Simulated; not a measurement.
# V_H in MgH₂ by PBEsol and r²SCAN

An H vacancy (V_H) in MgH₂ (P4₂/mnm), in a supercell of 72 atoms, run with PBEsol and with r²SCAN, both on PBEsol geometries, the first with 2 × 2 × 2 k-points, the second with 1 × 1 × 1 k-points. Chemical potentials are those of the pure elements in each functional. For H this is the H-rich limit, where the defect costs the most; other conditions shift all charge states alike. Each panel has its own valence edge at zero. The table lists the levels that lie inside the gap in both.

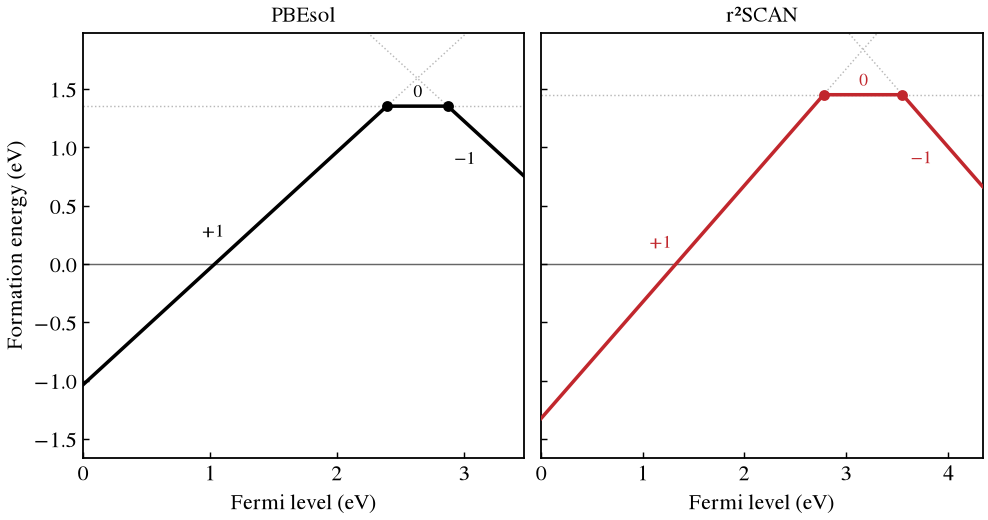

| level above the valence edge (eV) | PBEsol | r²SCAN |
| --- | --- | --- |
| ε(+1/0) | 2.39 | 2.78 |
| ε(0/−1) | 2.87 | 3.55 |
| gap | 3.47 | 4.34 |

The gap opens from 3.47 eV in PBEsol to 4.34 eV in r²SCAN. Through the gap the lowest state goes +1 → 0 → −1 in both. Of the levels inside both gaps, counted from each one's valence edge, ε(0/−1) moves the most, up by 0.68 eV. The k-points differ too, so differences of a tenth of an eV needn't come from the functional. Charge states from +1 to −1 were run. Where a line runs below zero the crystal would take up the defect until the Fermi level has moved. Dotted lines continue the other charge states.

Values given without a source come from calculations.

Measured cost of this study's runs, whether or not they are used above, all on 4 threads of Arm Neoverse V1, shared host:

| run | level | formula | atoms | charge | k-mesh | cutoff | runs | wall time |
| --- | --- | --- | --- | --- | --- | --- | --- | --- |
| relaxation of atoms | PBEsol | Mg24H47 | 71 | -1 to +1 | 1×1×1 | 420 eV | 2 | 24 to 29 s each |
| relaxation of atoms | PBEsol, spin-polarised | Mg24H47 | 71 | 0 | 1×1×1 | 420 eV | 1 | 46 s |
| relaxation of atoms | PBEsol | MgH2 | 18 | 0 | 2×2×1 | 420 eV | 1 | 1.3 s |
| SCF and bands | PBEsol | MgH2 | 6 | 0 | 6×6×9 | 420 eV | 2 | 3.1 s each |
| SCF, from a saved state | PBEsol | Mg24H47 | 71 | -1 to +1 | 2×2×2 | 420 eV | 2 | 52 to 54 s each |
| SCF, from a saved state | PBEsol, spin-polarised | Mg24H47 | 71 | 0 | 2×2×2 | 420 eV | 2 | 84 to 90 s each |
| SCF and fields at the nuclei, from a saved state | PBEsol, spin-polarised | Mg24H47 | 71 | 0 | 2×2×2 | 420 eV | 1 | 2 min |
| SCF | PBEsol | MgH2 | 18 | 0 | 4×4×2 | 420 eV | 1 | 0.81 s |
| place-levels (post-processing) | PBEsol | Mg24H47 | 71 | 0 | – | – | 1 | 0.37 s |
| SCF | r2SCAN | Mg24H47 | 71 | -1 to +1 | 1×1×1 | 500 eV | 2 | 17 s each |
| SCF | r2SCAN, spin-polarised | Mg24H47 | 71 | 0 | 1×1×1 | 500 eV | 1 | 58 s |
| SCF and bands | r2SCAN | MgH2 | 6 | 0 | 2×2×3 | 500 eV | 1 | 10 s |
| place-levels (post-processing) | r2SCAN | Mg24H47 | 71 | 0 | – | – | 1 | 0.22 s |

Each time is that of one step. Some steps read the files of earlier runs, which need not all be listed here.
